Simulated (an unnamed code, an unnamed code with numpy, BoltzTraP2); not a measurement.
**LiHF2: deformation potentials from strained cells**

What does a small strain do to the gap and valleys of LiHF2? The cell was relaxed beforehand at this level; its volume lies 4.2 % under that of the starting entry.

Program: the unnamed code. Level of theory: DFT LDA, scalar-relativistic, plane waves, PAW. Results are calculated unless marked as measured.

## (1) Set-up

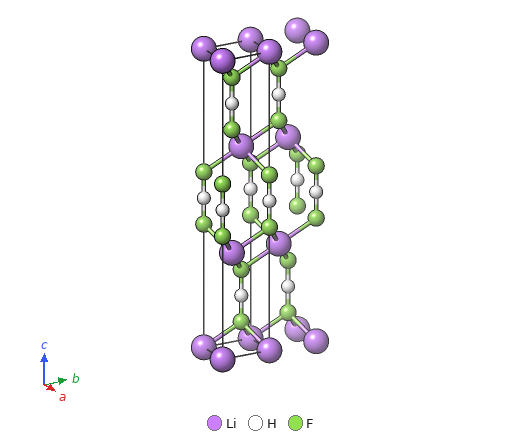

The starting structure, seen slightly off an axis (lithium purple, hydrogen white, fluorine green). 1×2×1 cells are drawn. This picture shows the conventional cell, with its axes. Bonds to atoms that aren't drawn are left out. Some periodic images of atoms are drawn too.

## (2) Tighter thresholds

The runs that follow take small differences, which need a base closer to rest than an ordinary relaxation gives.

File input.yaml:

```yaml
crystal:
  lattice:
    - [1.4427882707, 0.8329940312, 4.3296108738]
    - [-1.4427882707, 0.8329940312, 4.3296108738]
    - [0.0, -1.6659885581, 4.3296107784]
  atoms:
    - { symbol: Li, position: [1.0, 0.0, 0.0] }
    - { symbol: H, position: [0.5, 0.5, 0.5] }
    - { symbol: F, position: [0.4125119008, 0.4125119008, 0.4125119008] }
    - { symbol: F, position: [0.5874880992, 0.5874880992, 0.5874880992] }
kpoints:
  mp_grid: { grid: [9, 9, 9] }
hamiltonian:
  xc: lda
scf:
  occupations: { method: fixed }
output:
  forces: true
  stress: true
  eigenvalues: true
relax:
  adjacent_minimum: "off"
  f_tol: 0.001
  max_steps: 60
  cell: { stress_tol: 0.01 }
```

The run is started by

```
dft run input.yaml --threads 2 --pin off --max-ram 5120MiB --backend cpu --events-out ev --progress --plain --runs-dir out
```

Numbers of over 12 decimals in the logs are rounded to 6 here.

The log of the run:

```text
[...]
cell:  # Å, volume = 31.1994 Å³
    - [1.442271, 0.832695, 4.329748]
    - [-1.442271, 0.832695, 4.329748]
    - [0, -1.665391, 4.329748]
  atoms:
    - { symbol: Li, position: [1.0, 1.1102230246251565e-16, 5.551115123125783e-17] }
    - { symbol: H, position: [0.5, 0.5, 0.500000] }
    - { symbol: F, position: [0.412517, 0.412517, 0.412517] }
    - { symbol: F, position: [0.587483, 0.587483, 0.587483] }
[key lines of the parts left out:]
SCF converged after 5 iterations
Free energy (F): -1808.778755 eV
Fermi energy:    -0.798974 eV
P = ⅓ Tr σ = -0.0068 GPa (-0.068 kbar)
```

Run time: 4.2 s. Hardware: 2 threads of Arm Neoverse V2, shared host; peak memory 0.31 GiB.

Little changed from the start: no atom moved by 0.005 Å and no cell edge by 0.1 %.

This step gave:

```
free energy                         : -1808.7788 eV
pressure                            : -0.006803 GPa
energy per atom                     : -452.1947 eV
volume per atom                     : 7.800 Å³
VBM k                               : 0.3333, 0.4444, 0.4444
CBM k                               : 0, 0, 0
gap on the ground-state mesh        : 8.259 eV
direct gap on the ground-state mesh : 8.479 eV
```

## (3) Effective masses

The curvature is taken from levels at small steps around each extremum, in 13 directions and at two step lengths.

File input.yaml:

```yaml
crystal:
  lattice:
    - [1.4422707293, 0.8326952286, 4.3297484137]
    - [-1.4422707293, 0.8326952286, 4.3297484137]
    - [0.0, -1.6653909529, 4.3297483183]
  atoms:
    - { symbol: Li, position: [1.0, 0.0, 0.0] }
    - { symbol: H, position: [0.5, 0.5, 0.5] }
    - { symbol: F, position: [0.4125168872, 0.4125168872, 0.4125168872] }
    - { symbol: F, position: [0.5874831128, 0.5874831128, 0.5874831128] }
kpoints:
  mp_grid: { grid: [9, 9, 9] }
hamiltonian:
  xc: lda
scf:
  occupations: { method: gaussian, width: 0.01 }
  n_extra_bands: 10
output:
  eigenvalues: true
  eigenstates:
    kpoints:
      - [0.0, 0.0, 0.0]
      - [0.001836356, -0.001836356, 0.0]
      - [0.00106022, 0.00106022, -0.002120442]
      - [0.005512807, 0.005512807, 0.005512807]
      - [0.002048189, -0.000548811, -0.001499379]
      - [0.000548811, -0.002048189, 0.001499379]
      - [0.005196643, 0.002599643, 0.003898143]
      - [-0.002599643, -0.005196643, -0.003898143]
      [... 98 more points cut here ...]
checkpoint:
  read: start.run
  write: ck
  compress: false
  write_wavefunctions: false
  write_every: 100000
```

The log of the run:

```text
[...]
Crystal: 4 atoms, lattice volume = 31.199 Å³
Basis set: ecut = 420 eV, 615 PW (Γ), FFT grids on a1−a3, a2−a3, a3
Bands: 19, of which v1, the nominal top of the filled ones, is band 9 counted from 1 (8 counted from 0)
Symmetry: 12 space group operations
[...]
k-points: 85 of 729
[...]
--- Band table (eV; the first three rows and the last of 85) ---
  k-point 0: bands = [... 5 lower, -1.1921, -1.1070, -1.0189, -1.0189, 7.4596, 12.1910, 16.4415, 17.9161, ... 6 higher]
  k-point 1: bands = [... 5 lower, -1.2563, -1.2523, -1.0629, -1.0461, 7.8453, 12.6151, 16.2941, 17.6690, ... 6 higher]
  k-point 2: bands = [... 5 lower, -1.6851, -1.3927, -1.1822, -1.1507, 8.7754, 13.6764, 15.6376, 17.3492, ... 6 higher]
  k-point 84: bands = [... 5 lower, -1.7054, -1.4708, -0.9562, -0.8292, 8.6930, 12.1266, 15.1613, 18.4738, ... 6 higher]
[key lines of the parts left out:]
SCF converged after 2 iterations
Free energy (F): -1808.778755 eV
Fermi energy:    3.330301 eV
```

Wall time 2.1 s (2 threads); peak memory 0.29 GiB; 3.9 s of CPU time.

Numbers from this step:

```
gap                             : 8.255 eV
least direct gap at the extrema : 8.479 eV
```

Principal masses from central differences at 0.008 and 0.03 1/Å; none where several bands meet, where no mass tensor could be fitted or where the gap at the point is too small for a parabola. Band extrema:

```csv
band,point,k1,k2,k3,valleys in the zone,degeneracy,E - E_VBM (eV),direct gap there (eV),m1 (m_e),m2 (m_e),m3 (m_e),DOS mass of one valley (m_e),conductivity mass (m_e),non-parabolicity (1/eV)
conduction,Γ,0,0,0,1,1,8.255,8.479,0.752,0.753,0.807,0.771,0.77,-
valence,"(0.38,0.44,0.44)",0.3769,0.4428,0.4428,6,1,0,9.209,1.89,3.8,39.1,6.55,3.67,-
```

The refined gap is 8.255 eV, 3 meV under the value on the ground-state mesh, which misses an extremum.

## (4) Strained cell: uniform, +0.5 %

Uniform scaling of the cell gives the volume potentials and the stiffness against it.

The cell differs from the one that the last finished run ended in (a 4.639 → 4.662 Å, b 4.639 → 4.662 Å, c 4.639 → 4.662 Å).

File input.yaml:

```yaml
crystal:
  lattice:
    - [1.449482083, 0.8368587047, 4.3513971557]
    - [-1.449482083, 0.8368587047, 4.3513971557]
    - [0.0, -1.6737179077, 4.3513970599]
  atoms:
    - { symbol: Li, position: [1.0, 0.0, 0.0] }
    - { symbol: H, position: [0.5, 0.5, 0.5] }
    - { symbol: F, position: [0.4125168872, 0.4125168872, 0.4125168872] }
    - { symbol: F, position: [0.5874831128, 0.5874831128, 0.5874831128] }
kpoints:
  mp_grid: { grid: [9, 9, 9] }
hamiltonian:
  xc: lda
scf:
  occupations: { method: gaussian, width: 0.01 }
  n_extra_bands: 7
output:
  forces: true
  stress: true
  eigenvalues: true
  eigenstates:
    kpoints:
      - [0.0, 0.0, 0.0]
      - [-0.376890262, -0.442775543, -0.442775543]
      - [-0.442775543, -0.376890262, -0.442775543]
      - [-0.442775543, -0.442775543, -0.376890262]
  write_potential: true
  volumetric_format: npy
relax:
  adjacent_minimum: "off"
  f_tol: 0.002
  max_steps: 30
```

The log of the run:

```text
[...]
--- Relaxed structure (4 steps of the walk, 4 accepted, 0 SCFs on fresh bases) ---
  F+E_penalty+E_count = -1808.77738180 eV   max|allowed force component| = 1.220e-4 eV/Å
  atoms:
    - { symbol: Li, position: [1.000000, 0.0, 5.551115123125783e-17] }
    - { symbol: H, position: [0.500000, 0.500000, 0.500000] }
    - { symbol: F, position: [0.412760, 0.412760, 0.412760] }
    - { symbol: F, position: [0.587240, 0.587240, 0.587240] }
[key lines of the parts left out:]
SCF converged after 2 iterations
Free energy (F): -1808.777382 eV
Fermi energy:    3.175232 eV
P = ⅓ Tr σ = -1.0283 GPa (-10.283 kbar)
```

It took 4.9 s on 2 threads; peak memory 0.3 GiB.

Hardly anything moved in the relaxation; the energy changed by under 0.2 meV an atom.

From the run's Fermi level; bands 1 to 9 are filled. Levels at the listed points:

```csv
k1,k2,k3,band 7 (eV),band 8 (eV),band 9 (eV),band 10 (eV),band 11 (eV),band 12 (eV)
0,0,0,-4.409,-4.304,-4.304,4.093,8.816,12.96
-0.3769,-0.4428,-0.4428,-4.721,-4.178,-4.089,5.064,8.487,11.86
-0.4428,-0.3769,-0.4428,-4.721,-4.178,-4.089,5.064,8.487,11.86
-0.4428,-0.4428,-0.3769,-4.721,-4.178,-4.089,5.064,8.487,11.86
```

The pressure is -1.03 GPa.

## (5) Strained cell: uniform, -0.5 %

The opposite sign, so that central differences cancel the even orders.

The cell differs from the one that the last finished run ended in (a 4.662 → 4.616 Å, b 4.662 → 4.616 Å, c 4.662 → 4.616 Å).

input.yaml, as its differences from that of step 4:

```diff
@@ -2,5 +2,5 @@
   lattice:
-    - [1.449482083, 0.8368587047, 4.3513971557]
-    - [-1.449482083, 0.8368587047, 4.3513971557]
-    - [0.0, -1.6737179077, 4.3513970599]
+    - [1.4350593757, 0.8285317524, 4.3080996716]
+    - [-1.4350593757, 0.8285317524, 4.3080996716]
+    - [0.0, -1.6570639981, 4.3080995767]
   atoms:
```

The log of the run:

```text
[...]
Crystal: 4 atoms, lattice volume = 30.734 Å³
Basis set: ecut = 420 eV, 585 PW (Γ), FFT grids on a1−a2, a2, −a2+a3
Bands: 16, of which v1, the nominal top of the filled ones, is band 9 counted from 1 (8 counted from 0)
[... 1 set-up line as in the run before ...]
[...]
k-points: 85 of 729
[...]
--- Relaxed structure (4 steps of the walk, 4 accepted, 0 SCFs on fresh bases) ---
  F+E_penalty+E_count = -1808.77722053 eV   max|allowed force component| = 5.258e-5 eV/Å
  atoms:
    - { symbol: Li, position: [1.0, 0.0, 0.0] }
    - { symbol: H, position: [0.500000, 0.500000, 0.500000] }
    - { symbol: F, position: [0.412278, 0.412278, 0.412278] }
    - { symbol: F, position: [0.587722, 0.587722, 0.587722] }
[key lines of the parts left out:]
SCF converged after 2 iterations
Free energy (F): -1808.777221 eV
Fermi energy:    3.489075 eV
P = ⅓ Tr σ = 1.0977 GPa (10.977 kbar)
```

The job ended after 4.6 s (2 threads; peak memory 0.31 GiB).

No atom moved by 0.005 Å in the relaxation.

From the run's Fermi level; bands 1 to 9 are filled. Levels at the listed points:

```csv
k1,k2,k3,band 7 (eV),band 8 (eV),band 9 (eV),band 10 (eV),band 11 (eV),band 12 (eV)
0,0,0,-4.466,-4.394,-4.394,4.166,8.905,13.27
-0.3769,-0.4428,-0.4428,-4.817,-4.256,-4.163,5.103,8.735,11.92
-0.4428,-0.3769,-0.4428,-4.817,-4.256,-4.163,5.103,8.735,11.92
-0.4428,-0.4428,-0.3769,-4.817,-4.256,-4.163,5.103,8.735,11.92
```

The pressure is 1.10 GPa.

## (6) Strained cell: along x, +0.5 %

A stretch along x gives the potentials and stresses for that axis.

input.yaml, as its differences from that of step 5:

```diff
@@ -2,5 +2,5 @@
   lattice:
-    - [1.4350593757, 0.8285317524, 4.3080996716]
-    - [-1.4350593757, 0.8285317524, 4.3080996716]
-    - [0.0, -1.6570639981, 4.3080995767]
+    - [1.449482083, 0.8326952286, 4.3297484137]
+    - [-1.449482083, 0.8326952286, 4.3297484137]
+    - [0.0, -1.6653909529, 4.3297483183]
   atoms:
```

The log of the run:

```text
[...]
Crystal: 4 atoms, lattice volume = 31.355 Å³
Basis set: ecut = 420 eV, 623 PW (Γ), FFT grids on a1−a2, a2, −a2+a3
Bands: 16, of which v1, the nominal top of the filled ones, is band 9 counted from 1 (8 counted from 0)
Symmetry: 4 space group operations
[...]
k-points: 205 of 729
[...]
--- Relaxed structure (3 steps of the walk, 3 accepted, 0 SCFs on fresh bases) ---
  F+E_penalty+E_count = -1808.77857254 eV   max|allowed force component| = 6.997e-4 eV/Å
  atoms:
    - { symbol: Li, position: [1.0, -5.551115123125783e-17, 0.0] }
    - { symbol: H, position: [0.5, 0.5, 0.500000] }
    - { symbol: F, position: [0.412533, 0.412533, 0.412401] }
    - { symbol: F, position: [0.587467, 0.587467, 0.587599] }
[key lines of the parts left out:]
SCF converged after 4 iterations
Free energy (F): -1808.778573 eV
Fermi energy:    3.277831 eV
P = ⅓ Tr σ = -0.2612 GPa (-2.612 kbar)
```

Elapsed: 8.8 s, on 2 threads; peak memory 0.35 GiB; 17 s of CPU time.

No atom moved by 0.005 Å in the relaxation.

From the run's Fermi level; bands 1 to 9 are filled. Levels at the listed points:

```csv
k1,k2,k3,band 7 (eV),band 8 (eV),band 9 (eV),band 10 (eV),band 11 (eV),band 12 (eV)
0,0,0,-4.419,-4.347,-4.335,4.116,8.846,13.1
-0.3769,-0.4428,-0.4428,-4.756,-4.21,-4.113,5.071,8.583,11.89
-0.4428,-0.3769,-0.4428,-4.756,-4.21,-4.113,5.071,8.583,11.89
-0.4428,-0.4428,-0.3769,-4.768,-4.201,-4.122,5.072,8.581,11.89
```

## (7) Strained cell: along x, -0.5 %

The same strain reversed: the difference of the two runs gives the linear term.

input.yaml, as its differences from that of step 6:

```diff
@@ -2,4 +2,4 @@
   lattice:
-    - [1.449482083, 0.8326952286, 4.3297484137]
-    - [-1.449482083, 0.8326952286, 4.3297484137]
+    - [1.4350593757, 0.8326952286, 4.3297484137]
+    - [-1.4350593757, 0.8326952286, 4.3297484137]
     - [0.0, -1.6653909529, 4.3297483183]
```

The log of the run:

```text
[...]
Crystal: 4 atoms, lattice volume = 31.043 Å³
Basis set: ecut = 420 eV, 611 PW (Γ), FFT grids on a1−a2, a2, −a2+a3
Bands: 16, of which v1, the nominal top of the filled ones, is band 9 counted from 1 (8 counted from 0)
[... 1 set-up line as in the run before ...]
[...]
k-points: 205 of 729
[...]
--- Relaxed structure (3 steps of the walk, 3 accepted, 0 SCFs on fresh bases) ---
  F+E_penalty+E_count = -1808.77853691 eV   max|allowed force component| = 8.277e-4 eV/Å
  atoms:
    - { symbol: Li, position: [1.0, 0.0, 0.0] }
    - { symbol: H, position: [0.500000, 0.500000, 0.500000] }
    - { symbol: F, position: [0.412492, 0.412492, 0.412653] }
    - { symbol: F, position: [0.587508, 0.587508, 0.587347] }
[key lines of the parts left out:]
SCF converged after 4 iterations
Free energy (F): -1808.778537 eV
Fermi energy:    3.388116 eV
P = ⅓ Tr σ = 0.2566 GPa (2.566 kbar)
```

Run time: 8.2 s. Hardware: 2 threads; peak memory 0.35 GiB.

Hardly anything moved in the relaxation; the energy changed by under 0.2 meV an atom.

From the run's Fermi level; bands 1 to 9 are filled. Levels at the listed points:

```csv
k1,k2,k3,band 7 (eV),band 8 (eV),band 9 (eV),band 10 (eV),band 11 (eV),band 12 (eV)
0,0,0,-4.46,-4.369,-4.356,4.137,8.871,13.12
-0.3769,-0.4428,-0.4428,-4.784,-4.229,-4.143,5.091,8.633,11.88
-0.4428,-0.3769,-0.4428,-4.784,-4.229,-4.143,5.091,8.633,11.88
-0.4428,-0.4428,-0.3769,-4.773,-4.238,-4.134,5.09,8.635,11.88
```

## (8) Strained cell: along z, +0.5 %

A stretch along z gives the potentials and stresses for that axis.

input.yaml, as its differences from that of step 7:

```diff
@@ -2,5 +2,5 @@
   lattice:
-    - [1.4350593757, 0.8326952286, 4.3297484137]
-    - [-1.4350593757, 0.8326952286, 4.3297484137]
-    - [0.0, -1.6653909529, 4.3297483183]
+    - [1.4422707293, 0.8326952286, 4.3513971557]
+    - [-1.4422707293, 0.8326952286, 4.3513971557]
+    - [0.0, -1.6653909529, 4.3513970599]
   atoms:
```

The log of the run:

```text
[...]
Crystal: 4 atoms, lattice volume = 31.355 Å³
Basis set: ecut = 420 eV, 615 PW (Γ), FFT grids on a1−a2, a2, −a2+a3
Bands: 16, of which v1, the nominal top of the filled ones, is band 9 counted from 1 (8 counted from 0)
[... 1 set-up line as in the run before ...]
[...]
k-points: 85 of 729
[...]
--- Relaxed structure (4 steps of the walk, 4 accepted, 0 SCFs on fresh bases) ---
  F+E_penalty+E_count = -1808.77813745 eV   max|allowed force component| = 2.416e-4 eV/Å
  atoms:
    - { symbol: Li, position: [1.0, 1.1102230246251565e-16, 5.551115123125783e-17] }
    - { symbol: H, position: [0.500000, 0.500000, 0.5] }
    - { symbol: F, position: [0.412812, 0.412812, 0.412812] }
    - { symbol: F, position: [0.587188, 0.587188, 0.587188] }
[key lines of the parts left out:]
SCF converged after 3 iterations
Free energy (F): -1808.778137 eV
Fermi energy:    3.282290 eV
P = ⅓ Tr σ = -0.5427 GPa (-5.427 kbar)
```

It took 5 s on 2 threads; peak memory 0.3 GiB; 9.6 s of CPU time.

From the run's Fermi level; bands 1 to 9 are filled. Levels at the listed points:

```csv
k1,k2,k3,band 7 (eV),band 8 (eV),band 9 (eV),band 10 (eV),band 11 (eV),band 12 (eV)
0,0,0,-4.447,-4.324,-4.324,4.115,8.843,12.98
-0.3769,-0.4428,-0.4428,-4.739,-4.202,-4.111,5.085,8.54,11.85
-0.4428,-0.3769,-0.4428,-4.739,-4.202,-4.111,5.085,8.54,11.85
-0.4428,-0.4428,-0.3769,-4.739,-4.202,-4.111,5.085,8.54,11.85
```

## (9) Strained cell: along z, -0.5 %

The same strain reversed: the difference of the two runs gives the linear term.

input.yaml, as its differences from that of step 8:

```diff
@@ -2,5 +2,5 @@
   lattice:
-    - [1.4422707293, 0.8326952286, 4.3513971557]
-    - [-1.4422707293, 0.8326952286, 4.3513971557]
-    - [0.0, -1.6653909529, 4.3513970599]
+    - [1.4422707293, 0.8326952286, 4.3080996716]
+    - [-1.4422707293, 0.8326952286, 4.3080996716]
+    - [0.0, -1.6653909529, 4.3080995767]
   atoms:
```

The log of the run:

```text
[...]
Crystal: 4 atoms, lattice volume = 31.043 Å³
Basis set: ecut = 420 eV, 609 PW (Γ), FFT grids on a1−a2, a2, −a2+a3
Bands: 16, of which v1, the nominal top of the filled ones, is band 9 counted from 1 (8 counted from 0)
[... 1 set-up line as in the run before ...]
[...]
k-points: 85 of 729
[...]
--- Relaxed structure (4 steps of the walk, 4 accepted, 0 SCFs on fresh bases) ---
  F+E_penalty+E_count = -1808.77820334 eV   max|allowed force component| = 5.964e-4 eV/Å
  atoms:
    - { symbol: Li, position: [1.0, 5.551115123125783e-17, -5.551115123125783e-17] }
    - { symbol: H, position: [0.5, 0.5, 0.500000] }
    - { symbol: F, position: [0.412222, 0.412222, 0.412222] }
    - { symbol: F, position: [0.587778, 0.587778, 0.587778] }
[key lines of the parts left out:]
SCF converged after 3 iterations
Free energy (F): -1808.778203 eV
Fermi energy:    3.378962 eV
P = ⅓ Tr σ = 0.5522 GPa (5.522 kbar)
```

Elapsed: 4.8 s, on 2 threads; peak memory 0.31 GiB; 9.3 s of CPU time.

From the run's Fermi level; bands 1 to 9 are filled. Levels at the listed points:

```csv
k1,k2,k3,band 7 (eV),band 8 (eV),band 9 (eV),band 10 (eV),band 11 (eV),band 12 (eV)
0,0,0,-4.426,-4.374,-4.374,4.143,8.879,13.24
-0.3769,-0.4428,-0.4428,-4.798,-4.232,-4.141,5.082,8.681,11.92
-0.4428,-0.3769,-0.4428,-4.798,-4.232,-4.141,5.082,8.681,11.92
-0.4428,-0.4428,-0.3769,-4.798,-4.232,-4.141,5.082,8.681,11.92
```

## (10) Deformation potentials

Levels of different cells share no zero. Differences between bands need none; single edges are taken against a deep semicore band.

This step: DFT LDA, scalar-relativistic, plane waves, PAW (unnamed code with numpy post-processing).

Numbers from this step:

```yaml
conduction_volume_potential: -2.109 eV, from the deepest semicore band
valence_volume_potential: 2.809 eV, from the deepest semicore band
longitudinal_constants: 87.5, 87.5, 249.2 GPa, along x, y and z of the run's Cartesian frame, ions relaxed
modulus_for_uniform_scaling_voigt: 70.9 GPa
bulk_modulus: 56.1 GPa
volume_deformation_potential_of_the_gap: -4.918 eV, dE_gap/dlnV
pressure_coefficient_of_the_gap: 81.4 meV/GPa
```

Central differences at +-0.005; hydro per unit volume strain; mean over a degenerate set; potential at the nuclei: smooth potential under a Gaussian of 0.2 Å, mean over atoms; neither reference gives absolute potentials. Deformation, by row:

```csv
strain,band,point,kx (Å⁻¹),ky (Å⁻¹),kz (Å⁻¹),"dE/d(strain), from the electrostatic potential at the nuclei (eV)",the same from the deepest semicore band (eV),lowest branch less the mean (eV),highest branch less the mean (eV)
hydro,conduction,Γ,0,0,0,-,-2.109,-,-
hydro,valence,"(0.38,0.44,0.44)",0.144,0.083,-0.611,-,2.809,-,-
xx,conduction,Γ,0,0,0,-,-3.137,-,-
xx,valence,"(0.38,0.44,0.44)",0.144,0.083,-0.611,-,1.915,-,-
xx,valence,"(0.38,0.44,0.44)",0,-0.166,-0.611,-,0.167,-,-
zz,conduction,Γ,0,0,0,-,-0.096,-,-
zz,valence,"(0.38,0.44,0.44)",0.144,0.083,-0.611,-,5.744,-,-
```

One per cent more volume, by uniform scaling, moves the gap of 8.26 eV by -49 meV.

## (11) Results

| Quantity | Value |
| --- | --- |
| conduction volume potential | -2.109 eV, from the deepest semicore band |
| valence volume potential | 2.809 eV, from the deepest semicore band |
| longitudinal constants | 87.5, 87.5, 249.2 GPa, along x, y and z of the run's Cartesian frame, ions relaxed |
| modulus for uniform scaling (Voigt) | 70.9 GPa |
| bulk modulus | 56.1 GPa |
| volume deformation potential of the gap | -4.918 eV, dE_gap/dlnV |
| pressure coefficient of the gap | 81.4 meV/GPa |

**Reading.** The gap changes by -4.92 eV per unit of uniform volume strain, and by 81 meV per GPa of hydrostatic pressure. Uniform shrinking of the cell opens the gap. Differences between bands need no reference. Shifts of a single edge depend on the reference, and the one used here is not absolute. A valley off the symmetry points is so flat that its masses mean little at room temperature. Heavy hole masses rest on level differences of a few meV, which the changing plane-wave count disturbs at this cutoff; they can be off by a quarter. Below cubic symmetry pressure strains the axes unequally, so the pressure coefficient is built from the potentials along the axes and differs from −a/B.

[Launcher and loader lines and one remark on files are left out of these logs.]

[Logs are printed without paths, hosts, clocks, repeated set-up lines and the standing remarks that a program may print on its own settings, such as how far it seeks lower states.]

[Hosts, paths, dates, database ids (printed as entryN), source tags and the programs' standing remarks are cut or masked in the printed files.]
